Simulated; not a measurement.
## CsCdCl3: single-point calculation

- system: CsCdCl3 (P4/mmm, 5 atoms in the cell)
- method: DFT r2SCAN, scalar-relativistic, plane waves, PAW, no spin polarisation

The structure derives from an entry of the Crystallography Open Database. It belongs to a series of runs on one base structure; here: strain +0.000 along x and y, -0.030 along z, atoms carried along. Figures and captions count atoms from 1; the log counts them from 0 in places.

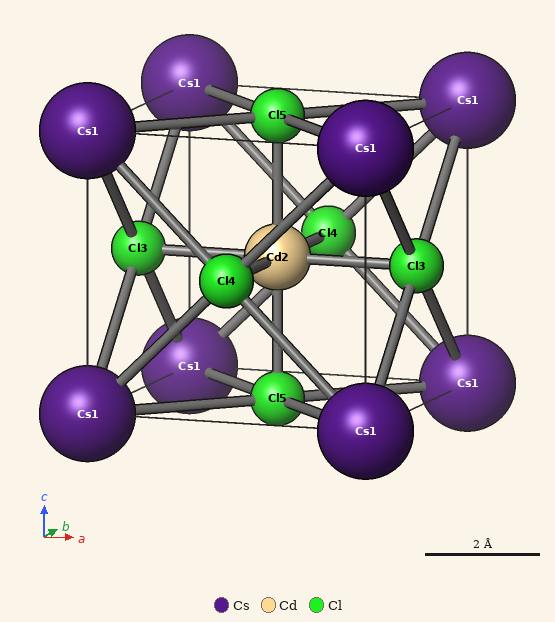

The structure (ball-and-stick view of the cell of the calculation, seen slightly off an axis; atoms are numbered from 1 in the order of the input). An atom can appear more than once, as a periodic image.

Input
```yaml
crystal:
  lattice:
    - [5.2, 0.0, 0.0]
    - [0.0, 5.2, 0.0]
    - [0.0, 0.0, 5.044]
  atoms:
    - { symbol: Cs, position: [0.0, 0.0, 0.0] }
    - { symbol: Cd, position: [0.5, 0.5, 0.5] }
    - { symbol: Cl, position: [0.0, 0.5, 0.5] }
    - { symbol: Cl, position: [0.5, 0.0, 0.5] }
    - { symbol: Cl, position: [0.5, 0.5, 0.0] }
basis:
  ecutwfc: 500
kpoints:
  mp_grid: { grid: [6, 6, 6] }
hamiltonian:
  xc: r2scan
scf:
  occupations: { method: gaussian, width: 0.05 }
output:
  forces: true
  stress: true
  eigenvalues: true
  write_density: true
  write_potential: true
  elf: true
  volumetric_format: npy
```

Command:
```bash
dft run input.yaml --threads 1 --pin off --max-ram 2560MiB --backend cpu --events-out ev --progress --plain --runs-dir out
```

The program's output
```
Engine: dft, aarch64-unknown-linux-gnu
Pseudopotentials: kind: paw
Pseudopotential: Cs, paw, valence charge 9, recommended cutoff 500 eV (meta_gga), Cs.paw
Pseudopotential: Cd, paw, valence charge 20, recommended cutoff 500 eV (meta_gga), Cd.paw
Pseudopotential: Cl, paw, valence charge 7, recommended cutoff 500 eV (meta_gga), Cl.paw
Functional definition: r2SCAN
  parameter k0 = 0.174
  parameter k1 = 0.065
  parameter a1 = 4.9479
  exchange = r2scan_x(k0 = k0, k1 = k1, a1 = a1)
  correlation = r2scan_c
Crystal: 5 atoms, lattice volume = 136.390 Å³
Basis set: ecut = 500 eV, 3447 PW (Γ), exchange–correlation on 160×160×160 points (64 copies of the dense FFT grid, shifted against one another)
Bands: 30, of which v1, the nominal top of the filled ones, is band 25 counted from 1 (24 counted from 0)
Symmetry: 16 space group operations
Space group: P4/mmm (ITA 123), of the structure as read, at distance tolerance 5.1e-5 Å
k-points: 40 of 216
Non-local potential: Cs, projectors of the file, l = 0: 3, l = 1: 2, l = 2: 2, l = 3: 2
Non-local potential: Cd, projectors of the file, l = 0: 3, l = 1: 2, l = 2: 2, l = 3: 1
Non-local potential: Cl, projectors of the file, l = 0: 2, l = 1: 2, l = 2: 2
PAW form: soft (Blöchl's): semilocal exchange-correlation on the pseudo side does not see the compensation charge
PAW frozen core: Cs, regenerated for the run's functional (the file was generated under x = pbe(κ = 0.804, μ = 0.2195149727645171), c = pbe(β = 0.06672455060314922))
PAW frozen core: Cd, regenerated for the run's functional (the file was generated under x = pbe(κ = 0.804, μ = 0.2195149727645171), c = pbe(β = 0.06672455060314922))
PAW frozen core: Cl, regenerated for the run's functional (the file was generated under x = pbe(κ = 0.804, μ = 0.2195149727645171), c = pbe(β = 0.06672455060314922))
PAW one-centre angular grid: Cs, 302 points (default); XC on 160 Gauss nodes
PAW one-centre angular grid: Cd, 590 points (default); XC on 160 Gauss nodes
PAW one-centre angular grid: Cl, 302 points (default); XC on 160 Gauss nodes
Initial density: superposition of atomic densities (neutral atoms: chi_scale 0, normalization atom), corrected by the library's trained network
Initial wavefunctions: pseudopotential atomic-orbital guess
Functional: x = r2scan, c = r2scan; τ floored in thin density (d = 2e-4 eV/Å³)
SCF iter   1: F=—  HF=-17213.517198 eV  |F-HF|=—  |Δ(HF+E_count)|=         —  Δρ=5.13e-3  dr2=2.07e-2  dr2_τ=2.27e-2  ethr=1.77e-3  ⟨swp⟩=7.8  Hψ=5678  notcnv=0
preconditioner: auto → Resta (q_TF=auto, 2.308 Å⁻¹)  ε∞=3.3  [insulator: Δε(μ)=2.468 eV  Ē_g=13.702 eV  σ=0.050 eV  W_gap=1.00  n_scr=26 (ndim 8)  ℏωp=20.6 eV  f_vac=0.032  D(μ)=0.00/eV (n_scr^D=0)  ε∞_Penn≈3.3]
SCF iter   2: F=—  HF=-17213.549809 eV  |F-HF|=—  |Δ(HF+E_count)|=   3.26e-2  Δρ=2.82e-3  dr2=5.59e-3  dr2_τ=6.23e-4  ethr=4.13e-5  ⟨swp⟩=2.0  Hψ=2471  notcnv=0  defer=40
SCF iter   3: F=—  HF=-17213.550005 eV  |F-HF|=—  |Δ(HF+E_count)|=   1.96e-4  Δρ=4.24e-4  dr2=1.74e-4  dr2_τ=2.87e-5  ethr=1.12e-5  ⟨swp⟩=2.0  Hψ=1640  notcnv=0  defer=40
SCF iter   4: F=—  HF=-17213.550068 eV  |F-HF|=—  |Δ(HF+E_count)|=   6.29e-5  Δρ=1.03e-4  dr2=1.39e-5  dr2_τ=1.02e-6  ethr=3.48e-7  ⟨swp⟩=2.0  Hψ=2145  notcnv=0  defer=40
SCF iter   5: F=—  HF=-17213.550061 eV  |F-HF|=—  |Δ(HF+E_count)|=   7.52e-6  Δρ=3.48e-5  dr2=1.47e-6  dr2_τ=1.09e-7  ethr=2.78e-8  ⟨swp⟩=2.4  Hψ=2130  notcnv=0  defer=40
SCF iter   6: F=-17213.550061 eV  HF=-17213.550061 eV  |F-HF|=2.02e-8  |Δ(HF+E_count)|=   1.46e-7  Δρ=4.84e-6  dr2=7.49e-8  dr2_τ=4.75e-9  ethr=2.00e-10  ⟨swp⟩=12.4  Hψ=9506  notcnv=0
SCF 1 converged in 6 iterations: F = -17213.550061 eV  dr2 = 7.49e-8
  greatest PAW one-centre occupation: 1.002 electrons in one spin orbital (limit 2), on the Cd atom at site 1 (counted from 0), in its partial waves of l = 1
```

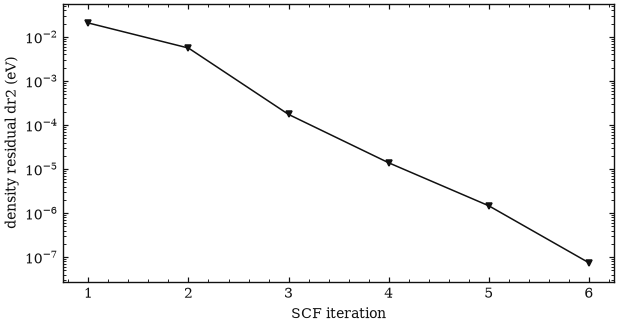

Convergence of the self-consistent field: density residual dr2 against the SCF iteration. The residual falls at every step.

```
SCF converged after 6 iterations
Free energy (F): -17213.550061 eV
Harris-Foulkes:  -17213.550061 eV  (|F-HF|=2.02e-8)
Internal energy: -17213.550061 eV  (E = F + TS)
E sigma→0 (E₀):  -17213.550061 eV
Fermi energy:    5.323433 eV
--- Per-component energies (eV) ---
  E_band       = -643.098729
  E_kinetic    = 1134.180603
  E_local      = -5579.532427  (includes V_loc(G=0)·N_el)
  E_nonlocal   = 151.247282
  E_hartree    = 2483.031592
  E_xc         = -645.169406
  E_vxc        = -789.396108  (∫ρ·V_xc dr)
  E_paw        = -11201.185060  (= ΣΔE_a)
  E_vpaw       = -570.222599  (= ΣTr[D̂ρ^β])
  E_aug_tail   = 0.000118  (compensation charges beyond the density's cutoff)
  E_vtau       = 44.546619  (kinetic-family band-sum trace: ∫τ·v_τ [+ j·A + Jᵃ·Aᵃ] dr)
  E_ewald      = -3555.198652
  E_core_change = -0.924112  (= ΣΔE_core)
  E_smearing   = -0.000000  (= −TS)
  E_closure    = -0.000000  (closes the sum)
  Σ components = -17213.550061   (vs F -17213.550061, Δ=0.00e0)
--- Forces (eV/Å), atoms counted from 1 ---
  atom   1  Cs    -0.00000000    -0.00000000     0.00000000
  atom   2  Cd     0.00000000     0.00000000     0.00000000
  atom   3  Cl     0.00000000    -0.00000000     0.00000000
  atom   4  Cl    -0.00000000    -0.00000000     0.00000000
  atom   5  Cl     0.00000000     0.00000000     0.00000000
  max |Σ_I F_I| component: 2.32e-28 eV/Å
--- Stress (GPa, compression-positive) ---
        2.118892       0.000000       0.000000
        0.000000       2.118892       0.000000
        0.000000       0.000000       3.893788
  P = ⅓ Tr σ = 2.7105 GPa (27.105 kbar)
--- Band table (eV; the first three rows and the last of 40) ---
  k-point 0: bands = ["-99.2837", "-59.4689", "-59.4676", "-59.4676", "-15.4968", "-10.4100", "-9.8460", "-9.7397", "-2.7539", "-2.7539", "-2.7386", "-2.4449", "-2.4025", "-2.0852", "-2.0852", "-2.0531", "0.8753", "1.0475", "1.0475", "2.9101", "2.9101", "2.9761", "3.3034", "3.3034", "3.3034", "6.5886", "10.5244", "10.6484", "10.6775", "11.7815"]
  k-point 1: bands = ["-99.2837", "-59.4690", "-59.4676", "-59.4676", "-15.4931", "-10.3586", "-9.8695", "-9.7377", "-2.7772", "-2.7772", "-2.7383", "-2.7092", "-2.4448", "-2.0511", "-2.0511", "-2.0050", "1.0637", "1.0719", "1.0719", "2.8782", "2.8782", "2.9110", "3.0639", "3.2518", "3.2518", "7.1592", "10.8169", "10.9593", "11.0771", "11.8975"]
  k-point 2: bands = ["-99.2837", "-59.4690", "-59.4676", "-59.4676", "-15.4856", "-10.2356", "-9.9336", "-9.7336", "-3.1977", "-2.8196", "-2.8196", "-2.7377", "-2.4444", "-1.9851", "-1.9851", "-1.9607", "1.1134", "1.1134", "1.4105", "2.6104", "2.7874", "2.8504", "2.8504", "3.1219", "3.1219", "8.5070", "11.5082", "11.6861", "12.1274", "12.2069"]
  k-point 39: bands = ["-99.2837", "-59.4690", "-59.4676", "-59.4676", "-15.4677", "-9.9917", "-9.7921", "-9.7921", "-3.5036", "-3.3415", "-2.9488", "-2.9488", "-2.9151", "-2.1413", "-2.1100", "-2.1100", "-1.2161", "2.4532", "2.4532", "2.5815", "3.5917", "3.6199", "3.6199", "3.9189", "4.0582", "10.5357", "10.5357", "10.6962", "12.3232", "13.2314"]
```

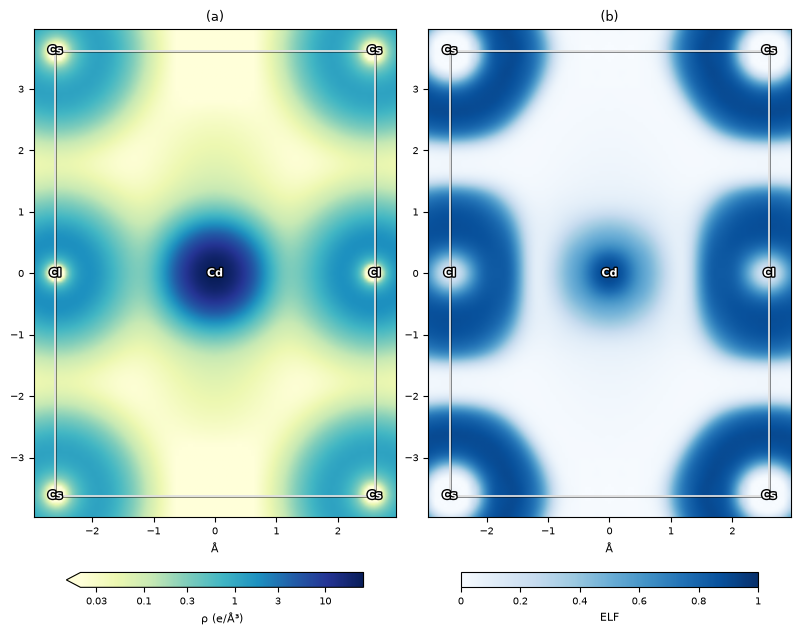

(a) valence electron density; (b) electron localisation function on the (101̄) plane of the conventional cell. The section cuts through Cs, Cd and Cl sites. Cs–Cl (3.62 Å): ρ is about 0.06 e/Å³ halfway; the ELF is about 0.05 at the midpoint, which marks a closed-shell, largely ionic contact. Cd–Cl (2.60 Å): the density is about 0.32 e/Å³ at the midpoint; the ELF peaks at about 0.85 in the valence shell of Cl, 0.8 Å from its nucleus, and drops to about 0.10 between the two atoms, which marks ionic bonding with no shared pair. Away from the nuclei the density in this plane falls to 0.009 e/Å³ at its lowest. The strong features right at Cs and Cd lie inside the PAW spheres (semicore, d or f shells) and say nothing about bonding. The fields are those of the smooth PAW valence density.

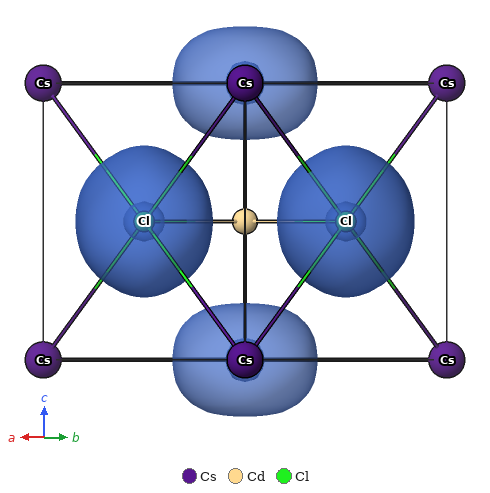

Isosurface of the electron localisation function at 0.65 (blue), seen along [110]. Core shells and regions of very low density are left out. Sticks mark near contacts. The outline is the cell set on symmetry axes. Along the contacts the grid gives the following. Cd–Cl (2.52 Å): the ELF peaks at about 0.85 in the valence shell of Cl, 0.8 Å from its nucleus, and drops to about 0.10 between the two atoms.

Summary

| quantity | value |
| --- | --- |
| outcome | converged |
| space group (tolerance 0.01 Å) | P4/mmm (123) |
| electrons treated | 50 |
| free energy | −17213.5501 eV |
| Fermi energy | 5.323 eV |
| gap on the k-point mesh | 2.53 eV |
| pressure | 2.71 GPa |
| largest force (length of the vector) | under 0.001 eV/Å |
| hardware | 1 thread of Arm Neoverse V1, 24 GiB of memory available, shared host |
| wall time | 32 s |
| peak memory | 0.73 GiB |
